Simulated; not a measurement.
# LiF (Fm-3m): La_Li, q = 0, part 2 of 2

Wanted: the geometry of La_Li at charge 0 in LiF (Fm-3m), and the states that it brings. We take a cell of 54 host atoms with 1 Li taken out and 1 La put in.

Plane-wave PAW DFT, PBEsol; relaxation and single points of a defect supercell.

So far. Step 2 (Relaxing the atoms, PBEsol): After 80 cycles the residual stands at 0.038, against 0.11 at cycle 41 and a least value of 0.016. The cap of 80 cycles in the input ended the loop.

## (4) Levels and charges at this geometry

Level of this step: plane-wave PAW DFT, PBEsol; single point of a neutral defect supercell on the structure relaxed with PBEsol; PAW set soft_1.

The relaxed structure is kept and the sampling changed to a 2×2×2 shifted mesh. This run also reports how far each state near the gap is spread.

The sampling is now a 2×2×2 shifted mesh.

q0.point/input.yaml reads:

```yaml
crystal:
  checkpoint: "../q0.relax_smeared.run"
  host: checkpoint
basis:
  ecutwfc: 420
  xc_grid: 2
hamiltonian:
  xc: pbesol
  pseudopotentials: { kind: paw, paw: { folder: soft_1 }, xc_functional: pbe }
kpoints:
  mp_grid: { grid: [2, 2, 2], shift: [0.5, 0.5, 0.5] }
scf:
  occupations: { method: fermi_dirac, width: 0.01 }
  max_iter: 80
output:
  forces: true
  eigenvalues: true
  charged_corrections:
    epsilon: 2.09
    static_epsilon: 9.46
    defect_position: [0.666667, 0.666667, 0.333333]
  eigenstates: { localisation: true }
  populations: true
  band_densities: [{ bands: [v1, v1] }, { bands: [c1, c1] }]
  write_density: true
  write_potential: true
  volumetric_format: npy
checkpoint:
  read: "../q0.relax_smeared.run"
  write: "../q0.point.run"
  compress: false
  write_wavefunctions: false
  write_every: 100000
```

Launch:

```
dft run input.yaml --threads 4 --pin off --max-ram 7536MiB --backend cpu --events-out ev --progress --plain --runs-dir out
```

Numbers of over 12 decimals in the logs are rounded to 6 here.

Log:

```text
[...]
crystal.checkpoint: the structure is that of <dir>, a `relax` run, at its step 11: its result, under pbesol at a charge of 0 e; 54 atoms read, 0 with a starting moment; crystal.structure_sha256 for this input is
La: projections on atomic orbitals take those of the free atom [Kr 4d10] 4f0 5s2 5p6 5d1 6s2, of charge +0.00 (hamiltonian.pseudopotentials.projection_atoms); the dataset's partial waves leave at most 1.9e-5 of an orbital's norm unspanned inside its sphere
[...]
Crystal: 54 atoms, lattice volume = 434.138 Å³
Basis set: ecut = 420 eV, 8441 PW (Γ), exchange–correlation on 120×120×120 points (8 copies of the dense FFT grid, shifted against one another)
Bands: 193, of which v1, the nominal top of the filled ones, is band 139 counted from 1 (138 counted from 0)
Symmetry: 1 space group operations
[...]
k-points: 4 of 8 (time reversal used)
[...]
SCF iter   7: F=-33127.586665 eV  HF=-33127.586665 eV  |F-HF|=5.51e-9  |Δ(HF+E_count)|=   1.16e-7  Δρ=2.42e-6  dr2=2.57e-8  ethr=3.60e-11  ⟨swp⟩=10.8  Hψ=5051  notcnv=0
SCF 1 converged in 7 iterations: F = -33127.586665 eV  dr2 = 2.57e-8
[...]
SCF converged after 7 iterations
Free energy (F): -33127.586665 eV
[...]
Internal energy: -33127.586665 eV  (E = F + TS)
E sigma→0 (E₀):  -33127.586665 eV
Fermi energy:    10.038844 eV
[...]
--- Forces (eV/Å), atoms counted from 1 ---
  atom   1  Li     0.00988529    -0.00098435    -0.00655515
  atom   2  F      0.00212838    -0.01914770     0.00425221
  [... 6 atoms left out ...]
  atom   9  Li     0.04988338    -0.04066904     0.00890480
  [... 11 atoms left out ...]
  atom  21  Li    -0.05898728     0.04695651    -0.01492029
  [... 6 atoms left out ...]
  atom  28  F      0.01454084     0.01090931    -0.09476990
  [... 3 atoms left out ...]
  atom  32  F      0.01081070    -0.08366088     0.00821931
  atom  33  Li     0.01554534     0.01929612     0.02395186
  atom  34  F      0.04088439    -0.04374905    -0.05214155
  [... 9 atoms left out ...]
  atom  44  F     -0.04005711     0.02673695     0.03208681
  [... 1 atom left out ...]
  atom  46  F     -0.01033274     0.09522979     0.01608326
  [... 3 atoms left out ...]
  atom  50  F     -0.03496776     0.01655898     0.09841011
  atom  51  La     0.01695884    -0.01388577    -0.01229435
  [... 3 atoms left out ...]
  max |Σ_I F_I| component: 1.85e-5 eV/Å
--- Band table (eV) ---
[...]
[... further k-points left out ...]
--- Löwdin populations: 54 sites ---
  site symbol       q [e]
     0     Li      2.2193
     1      F      7.7209
  [... 6 atoms left out ...]
     8     Li      2.2412
  [... 11 atoms left out ...]
    20     Li      2.2416
  [... 6 atoms left out ...]
    27      F      7.5629
  [... 3 atoms left out ...]
    31      F      7.5623
    32     Li      2.2383
    33      F      7.5622
  [... 9 atoms left out ...]
    43      F      7.5653
  [... 1 atom left out ...]
    45      F      7.5591
  [... 3 atoms left out ...]
    49      F      7.5585
    50     La     11.0933
  [... 3 atoms left out ...]
  spilling = 0.005792 (of n_electrons = 278.000000)
--- Band densities, each state counted as filled ---
  window                                       electrons  max residual (eV)  cut levels
  bands: [v1, v1]                               2.000000             1.6e-9           0
  bands: [c1, c1]                               2.000000             3.6e-5           0
```

The job ended after 31 s (4 threads of Arm Neoverse V1, shared host; peak memory 1.8 GiB; 1.9 min of CPU time).

Under PBEsol at a 2×2×2 shifted mesh the largest force component on this structure is 0.10 eV/Å.

States next to the filling edge at the first k-point, on the run's own zero (eigenstates.tsv). The participation number counts the atoms that a state is spread over, of 54; bands count from 0.

```csv
spin,band,energy (eV),occupation,participation,largest share on,share
both,133,1.940,2.00,19.8,F30,0.10
both,134,1.947,2.00,15.6,F16,0.12
both,135,2.030,2.00,18.3,F34,0.10
both,136,2.102,2.00,14.6,F34,0.16
both,137,2.165,2.00,11.6,F50,0.14
both,138,9.618,2.00,9.2,La51,0.27
both,139,10.368,0.00,1.3,La51,0.86
both,140,10.469,0.00,1.2,La51,0.92
both,141,10.532,0.00,1.3,La51,0.89
both,142,10.538,0.00,1.2,La51,0.90
both,143,10.546,0.00,4.3,La51,0.46
```

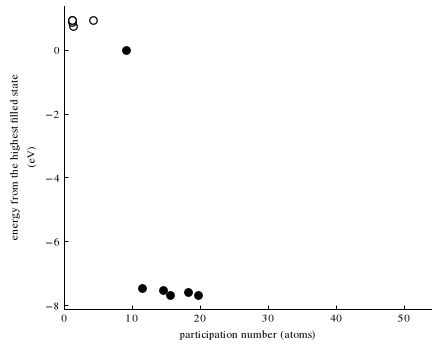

States next to the filling edge at the first k-point: energy against spread. Filled marks are occupied, open marks empty.

Under PBEsol at the first k-point of a 2×2×2 shifted mesh, the highest filled state is spread over 9 of 54 atoms, and the lowest empty one, 0.75 eV above it, is spread over 1 of 54 atoms.

Valence electrons by atom (Löwdin), nearest atoms first, with the excess over far atoms of the same element, which can also hold differences between inequivalent host sites (the log counts sites from 0):

```csv
atom,distance from the centre (Å),electrons,excess
La51,0.02,11.093,-
F28,2.30,7.563,-0.158
F32,2.30,7.562,-0.159
F44,2.31,7.565,-0.156
F46,2.31,7.559,-0.162
F50,2.31,7.559,-0.162
F34,2.32,7.562,-0.159
Li33,2.95,2.238,0.018
```

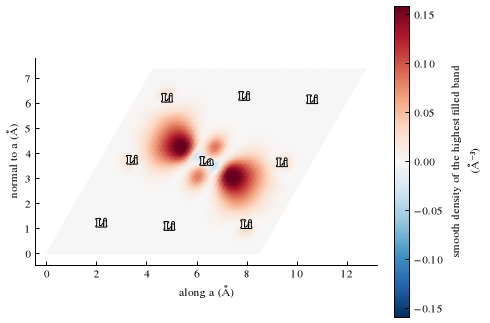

Smooth density of the highest filled band in the ac plane at fractional y = 0.667, through the centre, with atoms of Li and La within 0.45 Å of it.

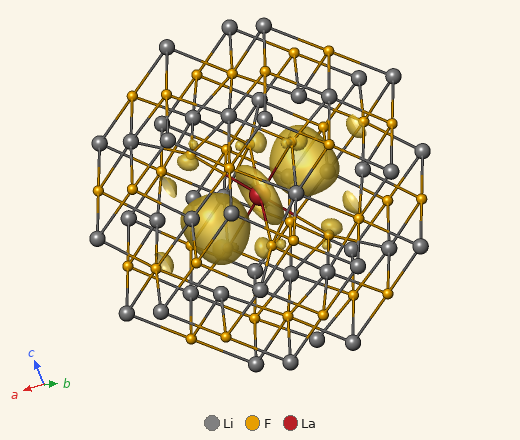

Surface of smooth density of the highest filled band = 0.059 Å⁻³, which holds about 50 % of the integral of its size. Atoms within 5.5 Å of the centre are drawn.

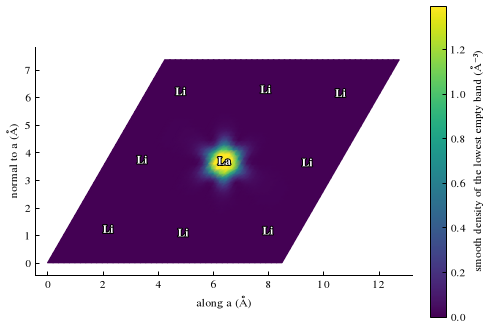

Smooth density of the lowest empty band in the ac plane at fractional y = 0.667, through the centre, with atoms of Li and La within 0.45 Å of it.

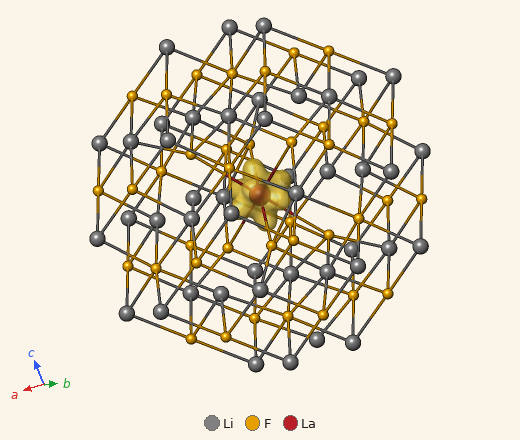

Surface of smooth density of the lowest empty band = 0.21 Å⁻³, which holds about 70 % of the integral of its size. Atoms within 5.5 Å of the centre are drawn.

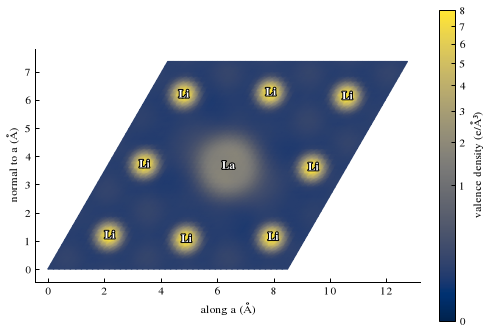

Valence density in the ac plane at fractional y = 0.667, through the centre, with atoms of Li and La within 0.45 Å of it. It is the smooth field of the valence electrons, not physical close to the nuclei. The colour scale is stretched toward low values.

From the caveats of place-levels on the PBEsol run of this state at a 2×2×2 shifted mesh, each cut to its opening words:

- charge 0: its alignment with the host at atomic sites is doubtful: the cell is too small to show whether the defect's potential has decayed: take a larger one

## (5) Results

```json
{"charge": "0", "total moment": "none, the run has no spin polarisation", "energy over the lowest state of this charge, uncorrected": "0.08 eV", "energy gained in the first finished relaxation of this state as set up": "7.06 eV, from the randomly displaced start", "largest displacement from the ideal sites": "0.45 Å", "neighbours of La51": "F 2.30, F 2.31, F 2.31, F 2.31, F 2.31, F 2.32 Å", "move of La51 off its site": "0.01 Å", "highest filled state at the first k-point": "spread over 9 of 54 atoms", "lowest empty state at the first k-point": "0.75 eV above it, spread over 1 of 54 atoms"}
```

**Reading.** At charge 0 the cell relaxes by 7.06 eV from its start (a figure that depends in part on that start) in its first finished relaxation; after the last one (PBEsol) atoms stand up to 0.45 Å from the ideal sites; at the first k-point the highest filled state is spread over 9 of 54 atoms and the lowest empty one lies 0.75 eV above it. place-levels (PBEsol) holds charge 0 at 2 μB (lowest) and 0 μB (0.08 eV over the lowest), and puts (+1/0) at 7.74 eV and (0/−1) at 8.86 eV above the valence top, with a gap of 9.06 eV. Another run of this charge, with another spin or start, lies 0.08 eV lower under PBEsol at a 2×2×2 shifted mesh, a margin that sampling or further relaxation can turn. The energy fell by 7.060 eV from the randomly displaced start; against the sites as typed, F34 ends farthest off, by 0.45 Å, once the mean shift is taken out. Fixed occupations did not converge here, and a width of 0.01 eV did. Limits: the images are only 8.5 Å apart; PBEsol makes the gap too small and tends to spread out bound carriers; spin–orbit coupling, which can matter with heavy atoms, is left out.

[Logs are printed without paths, hosts, clocks, repeated set-up lines and the standing remarks that a program may print on its own settings, such as how far it seeks lower states.]

[Hosts, paths, dates, database ids (printed as entryN), source tags and the programs' standing remarks are cut or masked in the printed files.]

[A defect's name tells the site on which it was built; relaxed atoms can leave that site.]

[For some hosts the program warned that the k-mesh of the response run may be too coarse for force constants and the static dielectric constant; such warnings are not shown here.]
